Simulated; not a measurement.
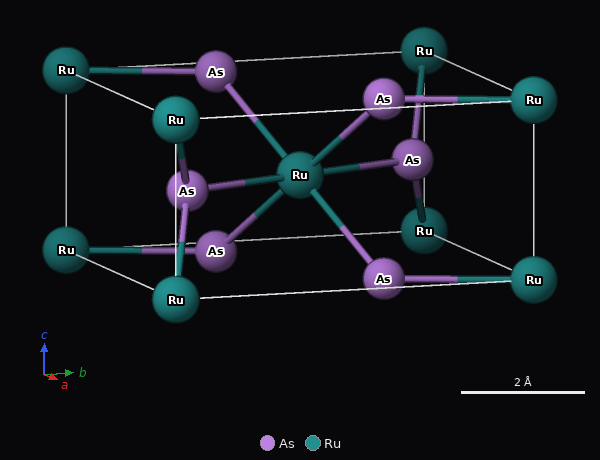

*The structure as given in the input (ball-and-stick view of the cell of the calculation, seen slightly off an axis).*

Near neighbours in the crystal (not all of them lie inside the picture): As has 1 As at 2.48 Å and 3 Ru at 2.45 to 2.47 Å; Ru has 6 As at 2.45 to 2.47 Å.

## RuAs$_{2}$: single-point calculation

- system: RuAs$_{2}$ (Pnnm, 6 atoms in the cell)
- method: DFT, RPBE, plane waves, PAW, no spin polarisation

The structure derives from an entry of the Crystallography Open Database. Figures and captions count atoms from 1; the log counts them from 0 in places.

Log:
```
Engine: dft, aarch64-unknown-linux-gnu
Pseudopotentials: kind: paw
Pseudopotential: As, paw, valence charge 15, recommended cutoff 420 eV (normal), As.paw
Pseudopotential: Ru, paw, valence charge 16, recommended cutoff 420 eV (normal), Ru.paw
Functional definition: RPBE
  parameter kappa = 0.804
  parameter beta = 0.06672455060314922
  exchange = rpbe_x(kappa = kappa, mu = beta*pi^2/3)
  correlation = pbe_c(beta = beta)
Crystal: 6 atoms, lattice volume = 99.631 Å³
Basis set: ecut = 500 eV, 2555 PW (Γ), exchange–correlation on 80×96×48 points (8 copies of the dense FFT grid, shifted against one another)
Bands: 52, of which v1, the nominal top of the filled ones, is band 46 counted from 1 (45 counted from 0)
Symmetry: 8 space group operations
Space group: Pnnm (ITA 58), of the structure as read, at distance tolerance 4.6e-5 Å
k-points: 96 of 360
Non-local potential: As, projectors of the file, l = 0: 2, l = 1: 2, l = 2: 3, l = 3: 1
Non-local potential: Ru, projectors of the file, l = 0: 3, l = 1: 2, l = 2: 2, l = 3: 1
PAW form: soft (Blöchl's): semilocal exchange-correlation on the pseudo side does not see the compensation charge
PAW frozen core: As, regenerated for the run's functional, and the local potential with it (the file was generated under x = pbe(κ = 0.804, μ = 0.2195149727645171), c = pbe(β = 0.06672455060314922))
PAW frozen core: Ru, regenerated for the run's functional, and the local potential with it (the file was generated under x = pbe(κ = 0.804, μ = 0.2195149727645171), c = pbe(β = 0.06672455060314922))
PAW one-centre angular grid: As, 590 points (default); XC on 64 Gauss nodes
PAW one-centre angular grid: Ru, 590 points (default); XC on 64 Gauss nodes
Initial density: superposition of atomic densities (neutral atoms: chi_scale 0, normalization atom), corrected by the library's trained network
Initial wavefunctions: pseudopotential atomic-orbital guess
Functional: x = rpbe, c = pbe(β = 0.06672455060314922)
SCF iter   1: F=—  HF=-31221.945847 eV  |F-HF|=—  |Δ(HF+E_count)|=         —  Δρ=5.45e-3  dr2=4.04e-2  ethr=1.77e-3  ⟨swp⟩=6.0  Hψ=16980  notcnv=0
preconditioner: auto → Resta (q_TF=auto, 2.692 Å⁻¹)  ε∞=10.3  [insulator: Δε(μ)=0.502 eV  Ē_g=7.312 eV  σ=0.050 eV  W_gap=1.00  n_scr=38 (ndim 8)  ℏωp=22.3 eV  f_vac=0.000  D(μ)=0.00/eV (n_scr^D=0)  ε∞_Penn≈10.3]
SCF iter   2: F=—  HF=-31221.944148 eV  |F-HF|=—  |Δ(HF+E_count)|=   1.70e-3  Δρ=2.53e-3  dr2=8.67e-3  ethr=4.39e-5  ⟨swp⟩=1.9  Hψ=6350  notcnv=0
SCF iter   3: F=—  HF=-31221.943470 eV  |F-HF|=—  |Δ(HF+E_count)|=   6.78e-4  Δρ=4.91e-4  dr2=2.37e-4  ethr=9.43e-6  ⟨swp⟩=2.0  Hψ=5938  notcnv=0
SCF iter   4: F=—  HF=-31221.943463 eV  |F-HF|=—  |Δ(HF+E_count)|=   6.73e-6  Δρ=1.67e-4  dr2=3.73e-5  ethr=2.58e-7  ⟨swp⟩=2.0  Hψ=9110  notcnv=0
SCF iter   5: F=—  HF=-31221.943477 eV  |F-HF|=—  |Δ(HF+E_count)|=   1.39e-5  Δρ=7.36e-5  dr2=4.25e-6  ethr=4.05e-8  ⟨swp⟩=2.0  Hψ=8452  notcnv=0
SCF iter   6: F=—  HF=-31221.943479 eV  |F-HF|=—  |Δ(HF+E_count)|=   2.03e-6  Δρ=1.67e-5  dr2=3.15e-7  ethr=4.62e-9  ⟨swp⟩=2.0  Hψ=6561  notcnv=0
SCF iter   7: F=-31221.943479 eV  HF=-31221.943479 eV  |F-HF|=2.05e-9  |Δ(HF+E_count)|=   1.04e-7  Δρ=4.48e-6  dr2=2.32e-8  ethr=1.09e-10  ⟨swp⟩=4.0  Hψ=15909  notcnv=0
SCF 1 converged in 7 iterations: F = -31221.943479 eV  dr2 = 2.32e-8
  greatest PAW one-centre occupation: 0.999 electrons in one spin orbital (limit 2), on the As atom at site 3 (counted from 0), in its partial waves of l = 2
SCF converged after 7 iterations
Free energy (F): -31221.943479 eV
Harris-Foulkes:  -31221.943479 eV  (|F-HF|=2.05e-9)
Internal energy: -31221.943479 eV  (E = F + TS)
E sigma→0 (E₀):  -31221.943479 eV
Fermi energy:    15.597570 eV
--- Per-component energies (eV) ---
  E_band       = -958.477439
  E_kinetic    = 1448.627298
  E_local      = -8868.168353  (includes V_loc(G=0)·N_el)
  E_nonlocal   = -1998.992761
  E_hartree    = 4386.312925
  E_xc         = -701.816150
  E_vxc        = -799.959772  (∫ρ·V_xc dr)
  E_paw        = -14302.532914  (= ΣΔE_a)
  E_vpaw       = 487.401303  (= ΣTr[D̂ρ^β])
  E_aug_tail   = 0.000162  (compensation charges beyond the density's cutoff)
  E_ewald      = -11184.236672
  E_core_change = -1.137015  (= ΣΔE_core)
  E_smearing   = -0.000000  (= −TS)
  E_closure    = 0.000000  (closes the sum)
  Σ components = -31221.943479   (vs F -31221.943479, Δ=0.00e0)
--- Forces (eV/Å), atoms counted from 1 ---
  atom   1  As    -0.07008778    -0.15405121     0.00000000
  atom   2  As     0.07008778     0.15405121     0.00000000
  atom   3  As    -0.07008778     0.15405121     0.00000000
  atom   4  As     0.07008778    -0.15405121     0.00000000
  atom   5  Ru     0.00000000     0.00000000     0.00000000
  atom   6  Ru     0.00000000    -0.00000000     0.00000000
  max |Σ_I F_I| component: 2.78e-17 eV/Å
--- Stress (GPa, compression-positive) ---
        8.757057       0.000000       0.000000
        0.000000       7.602189       0.000000
        0.000000       0.000000       7.827186
  P = ⅓ Tr σ = 8.0621 GPa (80.621 kbar)
```

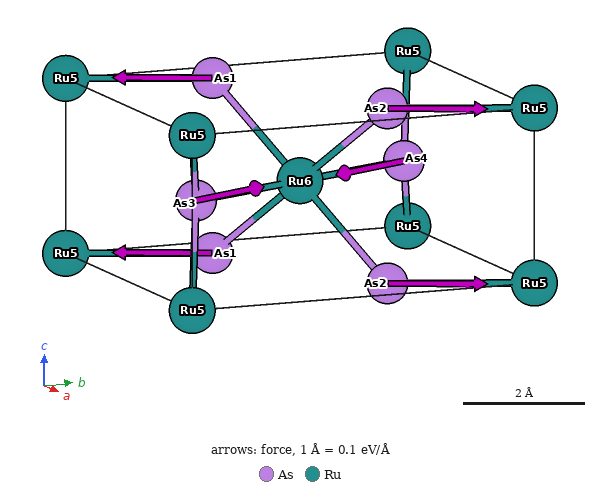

*Forces on the atoms as pink arrows (ball-and-stick view of the cell of the calculation, seen slightly off an axis; atoms are numbered from 1 in the order of the input).*

The largest act on all 4 As atoms (0.17 eV/Å). The geometry is not a stationary point of this energy.

This output came from the following input.

Input file:
```yaml
crystal:
  lattice:
    - [5.4279000007, 0.0, 0.0]
    - [0.0, 6.1834000009, 0.0]
    - [0.0, 0.0, 2.9685000004]
  atoms:
    - { symbol: As, position: [0.17, 0.3666, 0.0] }
    - { symbol: As, position: [0.83, 0.6334, 0.0] }
    - { symbol: As, position: [0.67, 0.1334, 0.5] }
    - { symbol: As, position: [0.33, 0.8666, 0.5] }
    - { symbol: Ru, position: [0.0, 0.0, 0.0] }
    - { symbol: Ru, position: [0.5, 0.5, 0.5] }
basis:
  ecutwfc: 500
  ecutrho_ratio: 4
kpoints:
  mp_grid: { grid: [6, 6, 10] }
hamiltonian:
  xc: rpbe
scf:
  occupations: { method: gaussian, width: 0.05 }
output:
  forces: true
  stress: true
```

Launch command:
```bash
dft run input.yaml --threads 8 --pin off --max-ram 15360MiB --backend cpu --events-out ev --progress --plain --runs-dir out
```

Summary:

| quantity | value |
| --- | --- |
| outcome | converged |
| space group (tolerance 0.01 Å) | Pnnm (58) |
| electrons treated | 92 |
| free energy | −31221.9435 eV |
| Fermi energy | 15.598 eV |
| pressure | 8.06 GPa |
| largest force (length of the vector) | 0.169 eV/Å |
| hardware | 8 threads of Arm Neoverse V2, 24 GiB of memory available, shared host |
| wall time | 4.3 s (CPU time 31 s) |
| peak memory | 0.87 GiB |

Settings chosen away from the usual ones: hamiltonian.xc = "rpbe". The cell is under a pressure of 8.1 GPa at this level, so it is not at its equilibrium volume.
